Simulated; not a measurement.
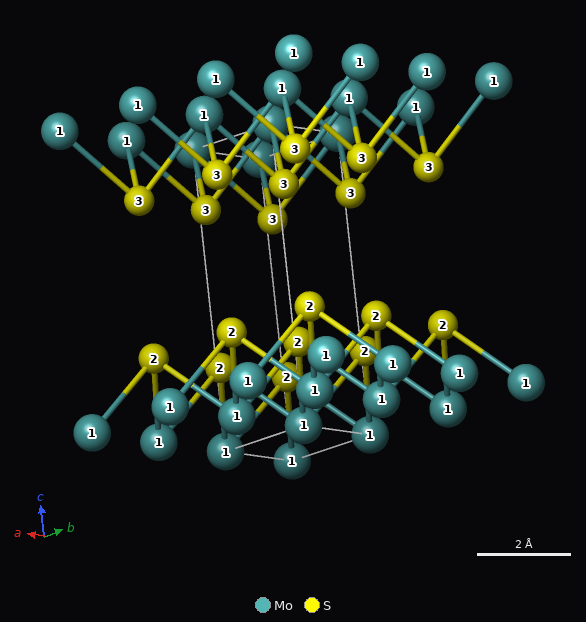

**Figure 1.** The input geometry (ball-and-stick view of the reduced cell, repeated 3 × 3 × 1, seen at an oblique angle; atoms are numbered from 1 in the order of the input). An atom can appear more than once, as a periodic image.

**Run report: MoS$_{2}$, geometry relaxation (part 1 of 2)**

The run: geometry relaxation of MoS$_{2}$ (Cm, 3 atoms in the cell). Method and program: DFT PBEsol, scalar-relativistic, plane waves, PAW, no spin polarisation.

The structure derives from an entry of the Crystallography Open Database. It belongs to a series of runs on one base structure; here: film's bulk on the substrate's plane, third vector and atoms relaxed. Figures and captions count atoms from 1; the log counts them from 0 in places.

**The program's output**
```
Warning: crystal.symmetry: narrowed to the stabiliser of the k-point mesh — unitary ops 2 → 1; excluded 1 operation that carries a point of the 9×4×10 mesh (shift [0, 0, 0]) off the mesh (the run samples exactly the mesh kpoints.mp_grid names, as under crystal.symmetry.detect: false, and its converged state has the mesh's symmetry, not the crystal's; ε∞, the Born charges and the force constants of a linear response (`dielectric:` by the response, `phonons.method: dfpt`) are averaged over those of the crystal's operations that the state keeps within a tolerance, where `mesh_tensors`, `unaveraged_element` or `gamma_mean_max_change_ev_ang2` stands beside them; a row that `dielectric.field_direction` solves alone is averaged likewise, with nothing beside; a Γ-centred mesh of equal divisions is mapped onto itself by every operation and keeps the whole group, as does a half-shifted one under kpoints.further_shifts: images)
Engine: dft, x86_64-unknown-linux-gnu
Pseudopotentials: kind: paw
Pseudopotential: Mo, paw, valence charge 14, recommended cutoff 420 eV (normal), Mo.paw
Pseudopotential: S, paw, valence charge 6, recommended cutoff 420 eV (normal), S.paw
Functional definition: PBEsol
  exchange = pbesol_x
  correlation = pbesol_c
Crystal: 3 atoms, lattice volume = 54.080 Å³
Basis set: ecut = 420 eV, 1039 PW (Γ), exchange–correlation on 48×90×48 points (8 copies of the dense FFT grid, shifted against one another)
Bands: 17, of which v1, the nominal top of the filled ones, is band 13 counted from 1 (12 counted from 0)
Symmetry: 1 space group operations
k-points: 182 of 360 (time reversal used)
Non-local potential: Mo, projectors of the file, l = 0: 3, l = 1: 2, l = 2: 2, l = 3: 1
Non-local potential: S, projectors of the file, l = 0: 2, l = 1: 2, l = 2: 2
PAW form: soft (Blöchl's): semilocal exchange-correlation on the pseudo side does not see the compensation charge
PAW frozen core: Mo, regenerated for the run's functional, and the local potential with it (the file was generated under x = pbe(κ = 0.804, μ = 0.2195149727645171), c = pbe(β = 0.06672455060314922))
PAW frozen core: S, regenerated for the run's functional, and the local potential with it (the file was generated under x = pbe(κ = 0.804, μ = 0.2195149727645171), c = pbe(β = 0.06672455060314922))
PAW one-centre angular grid: Mo, 590 points (default); XC on 64 Gauss nodes
PAW one-centre angular grid: S, 110 points (default); XC on 64 Gauss nodes
Initial density: superposition of atomic densities (neutral atoms: chi_scale 0, normalization atom), corrected by the library's trained network
Initial wavefunctions: pseudopotential atomic-orbital guess
Functional: x = pbesol(κ = 0.804, μ = 0.12345679012345678), c = pbesol(β = 0.046)
SCF iter   1: F=—  HF=-6670.157117 eV  |F-HF|=—  |Δ(HF+E_count)|=         —  Δρ=6.79e-3  dr2=2.15e-2  ethr=1.77e-3  ⟨swp⟩=6.0  Hψ=17580  notcnv=0
preconditioner: auto → none  [insulator: Δε(μ)=1.104 eV  Ē_g=8.170 eV  σ=0.020 eV  W_gap=1.00  n_scr=14 (ndim 8)  ℏωp=21.4 eV  f_vac=0.023  D(μ)=0.00/eV (n_scr^D=0)  ε∞_Penn≈7.9]
SCF iter   2: F=—  HF=-6670.166613 eV  |F-HF|=—  |Δ(HF+E_count)|=   9.50e-3  Δρ=6.80e-3  dr2=6.81e-2  ethr=8.25e-5  ⟨swp⟩=3.2  Hψ=6896  notcnv=0
SCF iter   3: F=—  HF=-6670.159099 eV  |F-HF|=—  |Δ(HF+E_count)|=   7.51e-3  Δρ=3.27e-3  dr2=9.90e-3  ethr=8.25e-5  ⟨swp⟩=2.9  Hψ=5393  notcnv=0
SCF iter   4: F=—  HF=-6670.158727 eV  |F-HF|=—  |Δ(HF+E_count)|=   3.72e-4  Δρ=1.04e-3  dr2=4.81e-4  ethr=3.81e-5  ⟨swp⟩=2.2  Hψ=4034  notcnv=0
SCF iter   5: F=—  HF=-6670.158878 eV  |F-HF|=—  |Δ(HF+E_count)|=   1.51e-4  Δρ=4.48e-4  dr2=3.24e-4  ethr=1.85e-6  ⟨swp⟩=2.0  Hψ=4412  notcnv=0
SCF iter   6: F=—  HF=-6670.158835 eV  |F-HF|=—  |Δ(HF+E_count)|=   4.30e-5  Δρ=6.97e-5  dr2=1.38e-6  ethr=1.24e-6  ⟨swp⟩=2.4  Hψ=3943  notcnv=0
SCF iter   7: F=—  HF=-6670.158856 eV  |F-HF|=—  |Δ(HF+E_count)|=   2.09e-5  Δρ=1.93e-5  dr2=9.25e-8  ethr=3.85e-10  ⟨swp⟩=8.5  Hψ=24668  notcnv=0
SCF iter   8: F=-6670.158856 eV  HF=-6670.158856 eV  |F-HF|=3.34e-10  |Δ(HF+E_count)|=   9.30e-8  Δρ=4.36e-6  dr2=8.74e-9  ethr=3.56e-10  ⟨swp⟩=7.0  Hψ=20107  notcnv=0
SCF 1 converged in 8 iterations: F = -6670.158856 eV  dr2 = 8.74e-9
  greatest PAW one-centre occupation: 0.999 electrons in one spin orbital (limit 2), on the Mo atom at site 0 (counted from 0), in its partial waves of l = 0
relax step   1: F+E_penalty+E_count = -6670.15885614 eV  Δ(F+E_penalty+E_count) = +0.000e0 eV  max|allowed force component| = 3.239e-1 eV/Å  Δτ_max = 0.0000 Å  P = -1.051 GPa  Ω = 54.080 Å³  fix = [a, b, gamma]  reactions: a -1.002, b -3.194 GPa; gamma +0.781 GPa/rad  (8 SCF iters, dr2 threshold 1.00e-7 eV, accepted)
Crystal: 3 atoms, lattice volume = 55.215 Å³
Basis set: ecut = 420 eV, 1063 PW (Γ), exchange–correlation on 48×90×48 points (8 copies of the dense FFT grid, shifted against one another)
Initial density: handed on by an earlier stage of this run
Initial wavefunctions: those handed on with the density
iter 1 solved again at ethr=4.24e-5 eV; its pass at ethr=3.10e-3 eV (dr2=1.10e-2 eV) is discarded
SCF iter   1: F=—  HF=-6670.160629 eV  |F-HF|=—  |Δ(HF+E_count)|=         —  Δρ=3.47e-3  dr2=9.84e-3  ethr=4.24e-5  ⟨swp⟩=1.4  Hψ=19890  notcnv=0
preconditioner: auto → none  [insulator: Δε(μ)=1.089 eV  Ē_g=8.212 eV  σ=0.020 eV  W_gap=1.00  n_scr=16 (ndim 8)  ℏωp=21.2 eV  f_vac=0.030  D(μ)=0.00/eV (n_scr^D=0)  ε∞_Penn≈7.7]
SCF iter   2: F=—  HF=-6670.159517 eV  |F-HF|=—  |Δ(HF+E_count)|=   1.11e-3  Δρ=2.74e-3  dr2=1.23e-2  ethr=3.79e-5  ⟨swp⟩=3.0  Hψ=5384  notcnv=0
SCF iter   3: F=—  HF=-6670.158599 eV  |F-HF|=—  |Δ(HF+E_count)|=   9.18e-4  Δρ=2.04e-3  dr2=5.80e-3  ethr=3.79e-5  ⟨swp⟩=2.7  Hψ=5178  notcnv=0
SCF iter   4: F=—  HF=-6670.157861 eV  |F-HF|=—  |Δ(HF+E_count)|=   7.38e-4  Δρ=8.83e-4  dr2=8.52e-4  ethr=2.23e-5  ⟨swp⟩=1.0  Hψ=3094  notcnv=0
SCF iter   5: F=—  HF=-6670.157742 eV  |F-HF|=—  |Δ(HF+E_count)|=   1.19e-4  Δρ=2.38e-4  dr2=4.59e-5  ethr=3.28e-6  ⟨swp⟩=1.7  Hψ=3513  notcnv=0
SCF iter   6: F=—  HF=-6670.157766 eV  |F-HF|=—  |Δ(HF+E_count)|=   2.40e-5  Δρ=5.32e-5  dr2=3.41e-6  ethr=1.76e-7  ⟨swp⟩=2.4  Hψ=4408  notcnv=0
SCF iter   7: F=-6670.157765 eV  HF=-6670.157766 eV  |F-HF|=1.65e-7  |Δ(HF+E_count)|=   4.58e-7  Δρ=2.16e-5  dr2=2.43e-7  ethr=1.15e-9  ⟨swp⟩=8.8  Hψ=23880  notcnv=0
SCF 2 converged in 7 iterations: F = -6670.157765 eV  dr2 = 2.43e-7
relax step   2: F+E_penalty+E_count = -6670.15776543 eV  Δ(F+E_penalty+E_count) = +1.091e-3 eV  max|allowed force component| = 2.476e-1 eV/Å  Δτ_max = 0.0407 Å  P = -0.117 GPa  Ω = 55.215 Å³  energy of the carried Pulay correction = -8.794e-5 eV  fix = [a, b, gamma]  (7 SCF iters, dr2 threshold 3.00e-7 eV, rejected (line search))
Crystal: 3 atoms, lattice volume = 54.546 Å³
Basis set: ecut = 420 eV, 1045 PW (Γ), exchange–correlation on 48×90×48 points (8 copies of the dense FFT grid, shifted against one another)
iter 1 solved again at ethr=1.14e-5 eV; its pass at ethr=3.10e-3 eV (dr2=2.98e-3 eV) is discarded
SCF iter   1: F=—  HF=-6670.168143 eV  |F-HF|=—  |Δ(HF+E_count)|=         —  Δρ=1.80e-3  dr2=3.31e-3  ethr=1.14e-5  ⟨swp⟩=2.0  Hψ=20584  notcnv=0
preconditioner: auto → none  [insulator: Δε(μ)=1.109 eV  Ē_g=8.219 eV  σ=0.020 eV  W_gap=1.00  n_scr=16 (ndim 8)  ℏωp=21.3 eV  f_vac=0.023  D(μ)=0.00/eV (n_scr^D=0)  ε∞_Penn≈7.7]
SCF iter   2: F=—  HF=-6670.168266 eV  |F-HF|=—  |Δ(HF+E_count)|=   1.24e-4  Δρ=1.98e-3  dr2=7.04e-3  ethr=1.14e-5  ⟨swp⟩=2.4  Hψ=5177  notcnv=0
SCF iter   3: F=—  HF=-6670.167353 eV  |F-HF|=—  |Δ(HF+E_count)|=   9.13e-4  Δρ=7.99e-4  dr2=5.27e-4  ethr=1.14e-5  ⟨swp⟩=2.0  Hψ=5007  notcnv=0
SCF iter   4: F=—  HF=-6670.167275 eV  |F-HF|=—  |Δ(HF+E_count)|=   7.82e-5  Δρ=3.67e-4  dr2=3.42e-5  ethr=2.03e-6  ⟨swp⟩=1.8  Hψ=4104  notcnv=0
SCF iter   5: F=—  HF=-6670.167307 eV  |F-HF|=—  |Δ(HF+E_count)|=   3.20e-5  Δρ=7.72e-5  dr2=2.60e-6  ethr=1.32e-7  ⟨swp⟩=2.2  Hψ=5199  notcnv=0
SCF iter   6: F=—  HF=-6670.167308 eV  |F-HF|=—  |Δ(HF+E_count)|=   1.01e-6  Δρ=3.80e-5  dr2=2.32e-6  ethr=1.00e-8  ⟨swp⟩=2.0  Hψ=4511  notcnv=0
SCF iter   7: F=—  HF=-6670.167308 eV  |F-HF|=—  |Δ(HF+E_count)|=   3.92e-7  Δρ=1.26e-5  dr2=9.50e-8  ethr=8.91e-9  ⟨swp⟩=1.9  Hψ=3630  notcnv=0
SCF iter   8: F=—  HF=-6670.167308 eV  |F-HF|=—  |Δ(HF+E_count)|=   8.70e-9  Δρ=2.32e-6  dr2=1.64e-9  ethr=3.66e-10  ⟨swp⟩=2.6  Hψ=4328  notcnv=0
SCF iter   9: F=-6670.167308 eV  HF=-6670.167308 eV  |F-HF|=1.09e-11  |Δ(HF+E_count)|=  7.55e-11  Δρ=5.10e-7  dr2=5.04e-11  ethr=1.00e-12  ⟨swp⟩=5.4  Hψ=17834  notcnv=0
SCF 3 converged in 9 iterations: F = -6670.167308 eV  dr2 = 5.04e-11
relax step   3: F+E_penalty+E_count = -6670.16730766 eV  Δ(F+E_penalty+E_count) = -8.452e-3 eV  max|allowed force component| = 3.204e-2 eV/Å  Δτ_max = 0.0214 Å  P = -0.232 GPa  Ω = 54.546 Å³  energy of the carried Pulay correction = -3.628e-5 eV  fix = [a, b, gamma]  reactions: a -0.417, b -0.256 GPa; gamma +0.062 GPa/rad  (9 SCF iters, accepted)
Crystal: 3 atoms, lattice volume = 54.531 Å³
iter 1 solved again at ethr=2.07e-8 eV; its pass at ethr=3.10e-3 eV (dr2=5.38e-6 eV) is discarded
SCF iter   1: F=—  HF=-6670.167319 eV  |F-HF|=—  |Δ(HF+E_count)|=         —  Δρ=1.20e-4  dr2=6.28e-6  ethr=2.07e-8  ⟨swp⟩=2.8  Hψ=18849  notcnv=0
preconditioner: auto → none  [insulator: Δε(μ)=1.116 eV  Ē_g=8.220 eV  σ=0.020 eV  W_gap=1.00  n_scr=16 (ndim 8)  ℏωp=21.3 eV  f_vac=0.024  D(μ)=0.00/eV (n_scr^D=0)  ε∞_Penn≈7.7]
SCF iter   2: F=—  HF=-6670.167354 eV  |F-HF|=—  |Δ(HF+E_count)|=   3.55e-5  Δρ=8.78e-5  dr2=9.83e-6  ethr=2.07e-8  ⟨swp⟩=2.1  Hψ=4456  notcnv=0
SCF iter   3: F=—  HF=-6670.167354 eV  |F-HF|=—  |Δ(HF+E_count)|=   2.20e-7  Δρ=7.69e-5  dr2=8.17e-6  ethr=2.07e-8  ⟨swp⟩=2.0  Hψ=4353  notcnv=0
SCF iter   4: F=—  HF=-6670.167353 eV  |F-HF|=—  |Δ(HF+E_count)|=   1.03e-6  Δρ=2.54e-5  dr2=6.95e-7  ethr=2.07e-8  ⟨swp⟩=1.3  Hψ=3259  notcnv=0
SCF iter   5: F=-6670.167353 eV  HF=-6670.167353 eV  |F-HF|=2.87e-8  |Δ(HF+E_count)|=   8.35e-8  Δρ=6.10e-6  dr2=3.41e-8  ethr=2.47e-10  ⟨swp⟩=7.8  Hψ=20528  notcnv=0
SCF 4 converged in 5 iterations: F = -6670.167353 eV  dr2 = 3.41e-8
relax step   4: F+E_penalty+E_count = -6670.16735313 eV  Δ(F+E_penalty+E_count) = -4.547e-5 eV  max|allowed force component| = 1.824e-3 eV/Å  Δτ_max = 0.0013 Å  P = -0.193 GPa  Ω = 54.531 Å³  energy of the carried Pulay correction = -3.515e-5 eV  fix = [a, b, gamma]  reactions: a -0.362, b -0.208 GPa; gamma +0.051 GPa/rad  (5 SCF iters, dr2 threshold 6.42e-8 eV, accepted)
Initial wavefunctions: pseudopotential atomic-orbital guess (no wavefunctions were taken with the density)
iter 1 solved again at ethr=2.85e-7 eV; its pass at ethr=3.10e-3 eV (dr2=7.41e-5 eV) is discarded
SCF iter   1: F=—  HF=-6670.167348 eV  |F-HF|=—  |Δ(HF+E_count)|=         —  Δρ=3.81e-5  dr2=5.10e-8  ethr=2.85e-7  ⟨swp⟩=3.2  Hψ=26669  notcnv=0
eigensolver tolerance schedule: the retry pair's looser diagonalisation over-reported the residual by 1452.45 of it (diagonalisation noise at 0.15 of the residual, at the tolerance the schedule requests for it); recorded, not acted on — ethr = c·dr2/N_el stays at c = 1.0e-1
preconditioner: auto → none  [insulator: Δε(μ)=1.116 eV  Ē_g=8.221 eV  σ=0.020 eV  W_gap=1.00  n_scr=16 (ndim 8)  ℏωp=21.3 eV  f_vac=0.024  D(μ)=0.00/eV (n_scr^D=0)  ε∞_Penn≈7.7]
SCF iter   2: F=—  HF=-6670.167387 eV  |F-HF|=—  |Δ(HF+E_count)|=   3.96e-5  Δρ=1.99e-5  dr2=8.91e-8  ethr=1.96e-10  ⟨swp⟩=3.0  Hψ=6389  notcnv=0
SCF iter   3: F=—  HF=-6670.167388 eV  |F-HF|=—  |Δ(HF+E_count)|=   5.19e-7  Δρ=1.46e-5  dr2=2.96e-8  ethr=1.96e-10  ⟨swp⟩=2.0  Hψ=4352  notcnv=0
SCF iter   4: F=—  HF=-6670.167388 eV  |F-HF|=—  |Δ(HF+E_count)|=   5.33e-7  Δρ=6.74e-6  dr2=1.64e-8  ethr=1.14e-10  ⟨swp⟩=2.0  Hψ=4037  notcnv=0
SCF iter   5: F=—  HF=-6670.167388 eV  |F-HF|=—  |Δ(HF+E_count)|=   1.17e-7  Δρ=1.98e-6  dr2=8.34e-10  ethr=6.31e-11  ⟨swp⟩=1.4  Hψ=3263  notcnv=0
SCF iter   6: F=-6670.167388 eV  HF=-6670.167388 eV  |F-HF|=6.66e-10  |Δ(HF+E_count)|=   1.15e-8  Δρ=4.90e-7  dr2=2.21e-11  ethr=1.00e-12  ⟨swp⟩=5.5  Hψ=16516  notcnv=0
SCF 5 converged in 6 iterations: F = -6670.167388 eV  dr2 = 2.21e-11
relax step   5: F+E_penalty+E_count = -6670.16738829 eV  Δ(F+E_penalty+E_count) = -3.516e-5 eV  max|allowed force component| = 1.806e-3 eV/Å  Δτ_max = 0.0000 Å  P = -0.193 GPa  Ω = 54.531 Å³  fix = [a, b, gamma]  reactions: a -0.362, b -0.208 GPa; gamma +0.050 GPa/rad  stress off target by 8.24e-3 GPa on what of the cell is left free  SCF on the basis re-selected at this cell (its energy is not comparable with the rows above)  (6 SCF iters)
```

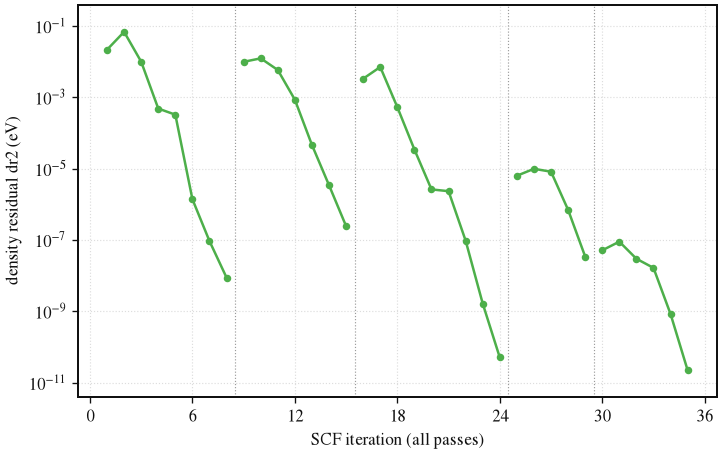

**Figure 2.** Convergence of the self-consistent field: density residual dr2 against the SCF iteration. The dotted lines part the SCF passes of the relaxation: geometry steps, rejected trials and re-solves on a re-selected basis. The 5 passes take 5 to 9 iterations each, 35 in all.

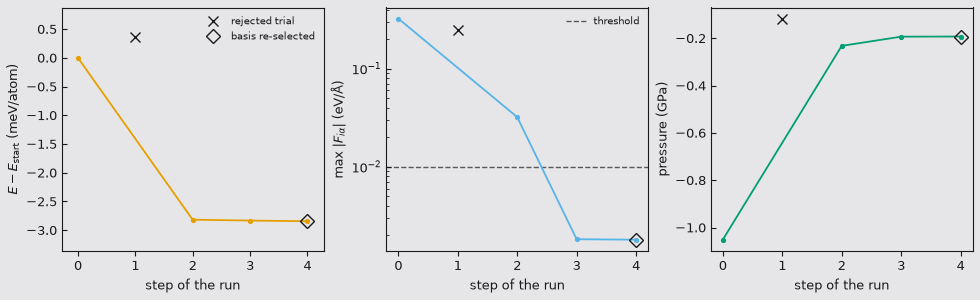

**Figure 3.** Progress of the relaxation, step by step (the first geometry is step 0 here and step 1 in the log).

Time and hardware: the PBEsol cell relaxation behind this (3 atoms in its input) took 14 s of wall time on 4 threads of Intel Xeon 6975P-C (Granite Rapids), with a peak memory of 0.56 GiB. The command was `dft run input.yaml --threads 4 --pin off --max-ram 10240MiB --backend cpu --events-out ev --progress --plain --runs-dir out`. The host was shared, so the time is rough. The program was a development build.
